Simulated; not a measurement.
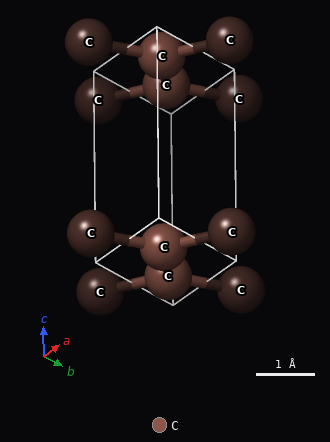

The structure (ball-and-stick view of the cell of the calculation, seen at an oblique angle; neighbours outside the cell are drawn fainter).

# Single-point calculation of C

System: C (C2/m, 2 atoms in the cell).
Method: DFT, PBE, dispersion d3bj, plane waves, PAW, no spin polarisation.

The structure derives from a Materials Project entry. Some settings of this run were made unusual or wrong on purpose.

The input:
```yaml
crystal:
  lattice:
    - [2.4647381352, 0.0, 0.0]
    - [-1.2323690676, 2.1345258387, -0.0213452584]
    - [0.0, -0.0356742634, 3.5674263381]
  atoms:
    - { symbol: C, position: [0.3333333333, 0.6666666667, 0.0] }
    - { symbol: C, position: [0.6666666667, 0.3333333333, 0.0] }
basis:
  ecutwfc: 420
kpoints:
  mp_grid: { grid: [30, 30, 18] }
hamiltonian:
  xc: pbe
  dispersion: d3bj
scf:
  occupations: { method: methfessel_paxton, width: 2.0 }
  max_iter: 60
output:
  forces: true
  eigenvalues: true
  stress: true
```

Run on 1 thread of Arm Neoverse V1, 24 GiB of memory available, shared host.

Command:
```bash
dft run input.yaml --threads 1 --pin off --max-ram 2560MiB --backend cpu --events-out ev --progress --plain --runs-dir out
```

The program's output:
```
band count auto-derived: 10 (N_el = 8.0; filled up to band 4; 8 by the electrons, moments and atoms)
Engine: dft, aarch64-unknown-linux-gnu
Pseudopotentials: kind: paw
Pseudopotential: C, paw, valence charge 4, recommended cutoff 420 eV (normal), C.paw
Functional definition: PBE
  parameter kappa = 0.804
  parameter beta = 0.06672455060314922
  exchange = pbe_x(kappa = kappa, mu = beta*pi^2/3)
  correlation = pbe_c(beta = beta)
Crystal: 2 atoms, lattice volume = 18.767 Å³
Basis set: ecut = 420 eV, 355 PW (Γ), exchange–correlation on 36×36×48 points (8 copies of the dense FFT grid, shifted against one another)
Bands: 10, of which v1, the nominal top of the filled ones, is band 4 counted from 1 (3 counted from 0)
Symmetry: 4 space group operations
Space group: C2/m (ITA 12), of the structure as read, at distance tolerance 2.7e-5 Å
k-points: 4202 of 16200
Non-local potential: C, projectors of the file, l = 0: 2, l = 1: 2, l = 2: 1
PAW form: soft (Blöchl's): semilocal exchange-correlation on the pseudo side does not see the compensation charge
PAW one-centre angular grid: C, 110 points (default); XC on 64 Gauss nodes
Initial density: superposition of atomic densities (neutral atoms: chi_scale 0, normalization atom), corrected by the library's trained network
Initial wavefunctions: pseudopotential atomic-orbital guess
Functional: x = pbe(κ = 0.804, μ = 0.2195149727645171), c = pbe(β = 0.06672455060314922)
SCF iter   1: F=—  HF=-502.094438 eV  |F-HF|=—  |Δ(HF+E_count)|=         —  Δρ=3.45e-3  dr2=2.57e-3  ethr=1.77e-3  ⟨swp⟩=4.9  Hψ=235174  notcnv=0
preconditioner: auto → none  [metal: Δε(μ)=0.039 eV  Ē_g=21.028 eV  σ=2.000 eV  W_gap=0.02  n_scr=2 (ndim 8)  ℏωp=24.2 eV  f_vac=0.050  D(μ)=0.11/eV (n_scr^D=0)  sad-step TF]
SCF iter   2: F=—  HF=-502.094228 eV  |F-HF|=—  |Δ(HF+E_count)|=   2.09e-4  S|Δr|=    0.00e0  Δρ=2.22e-3  dr2=1.32e-3  ethr=3.21e-5  ⟨swp⟩=1.0  Hψ=75794  notcnv=0
SCF iter   3: F=—  HF=-502.093826 eV  |F-HF|=—  |Δ(HF+E_count)|=   4.02e-4  S|Δr|=    0.00e0  Δρ=3.51e-4  dr2=2.16e-5  ethr=1.66e-5  ⟨swp⟩=2.7  Hψ=58604  notcnv=0
SCF iter   4: F=—  HF=-502.093853 eV  |F-HF|=—  |Δ(HF+E_count)|=   2.69e-5  S|Δr|=    0.00e0  Δρ=1.06e-4  dr2=1.76e-6  ethr=2.69e-7  ⟨swp⟩=1.9  Hψ=46113  notcnv=0
SCF iter   5: F=-502.093853 eV  HF=-502.093853 eV  |F-HF|=2.38e-9  |Δ(HF+E_count)|=   4.04e-7  S|Δr|=    0.00e0  Δρ=1.41e-5  dr2=1.69e-8  ethr=1.25e-9  ⟨swp⟩=4.3  Hψ=217020  notcnv=0
the search or the solves at the SCF's close seem to have found levels that the self-consistency loop had missed (the run counts 1). By its estimate they hold under 1e-12 electrons; where the run keeps them, the occupations were computed again with them
SCF 1 converged in 5 iterations: F = -502.093853 eV  dr2 = 1.69e-8
  greatest PAW one-centre occupation: 0.673 electrons in one spin orbital (limit 2), on the C atom at site 1 (counted from 0), in its partial waves of l = 0
SCF converged after 5 iterations
Stability not checked: this state was not tested for a lower state beside it, because cold or Methfessel-Paxton smearing, or corrected tetrahedra, fill the levels in a way that the test cannot read (fill_not_monotonic; see scf.lower_state_search)
Free energy (F): -502.093853 eV
Harris-Foulkes:  -502.093853 eV  (|F-HF|=2.38e-9)
Internal energy: -502.247344 eV  (E = F + TS)
E sigma→0 (E₀):  -502.132226 eV
Entropy (-TS):   0.153491 eV (76.745 meV/atom)
Fermi energy:    6.196887 eV
Step filling:    the computed levels leave a gap of 0.0905 eV = 0.0 smearing widths at the electron count; against every level under it full and every level over it empty, smearing changes F+E_penalty+E_count by +58.818 meV and its σ→0 estimate by +20.445 meV
--- Per-component energies (eV) ---
  E_band       = -22.453583
  E_kinetic    = 181.798614
  E_local      = -339.224657  (includes V_loc(G=0)·N_el)
  E_nonlocal   = 54.600062
  E_hartree    = 106.435836
  E_xc         = -96.023558
  E_vxc        = -118.886363  (∫ρ·V_xc dr)
  E_paw        = -198.690912  (= ΣΔE_a)
  E_vpaw       = -13.611032  (= ΣTr[D̂ρ^β])
  E_aug_tail   = 0.000015  (compensation charges beyond the density's cutoff)
  E_ewald      = -210.852259
  E_disp       = -0.290486  (pairwise vdW)
  E_smearing   = 0.153491  (= −TS)
  E_closure    = -0.000000  (closes the sum)
  Σ components = -502.093853   (vs F -502.093853, Δ=0.00e0)
--- Forces (eV/Å), atoms counted from 1 ---
  atom   1  C      0.00000000     0.00038224    -0.00000290
  atom   2  C      0.00000000    -0.00038224     0.00000290
  max |Σ_I F_I| component: 5.42e-20 eV/Å
--- Stress (GPa, compression-positive) ---
       -0.635388       0.000000       0.000000
        0.000000      -0.676638      -0.046841
        0.000000      -0.046840      -0.492109
  P = ⅓ Tr σ = -0.6014 GPa (-6.014 kbar)
--- Band table (eV; the first three rows and the last of 4202) ---
  k-point 0: bands = ["-13.2664", "-0.5252", "3.3107", "3.3111", "10.1801", "14.6684", "14.6692", "17.9126", "18.7239", "28.5261"]
  k-point 1: bands = ["-13.2610", "-0.5770", "3.3113", "3.3115", "10.3040", "14.6701", "14.6710", "17.9022", "18.7336", "28.5384"]
  k-point 2: bands = ["-13.2455", "-0.7215", "3.3128", "3.3129", "10.6645", "14.6752", "14.6761", "17.8740", "18.7605", "28.5627"]
  k-point 4201: bands = ["-8.9476", "-4.2788", "-2.5825", "4.1557", "9.5487", "15.7170", "17.9915", "18.8418", "21.3238", "24.4389"]
```

Outcome:

```tsv
quantity	value
outcome	converged
space group (tolerance 0.01 Å)	C2/m (12)
electrons treated	8
free energy	−502.0939 eV
Fermi energy	6.197 eV
gap on the k-point mesh	none (metallic)
pressure	−0.60 GPa
largest force (length of the vector)	under 0.001 eV/Å
wall time	61 s
peak memory	1.1 GiB
```

The input was spoiled on purpose: a smearing of electronvolts (`scf.occupations`). So wide a smearing fills empty bands and washes out gaps and moments. The run converged all the same; its numbers are those of the faulty input and shouldn't be used.
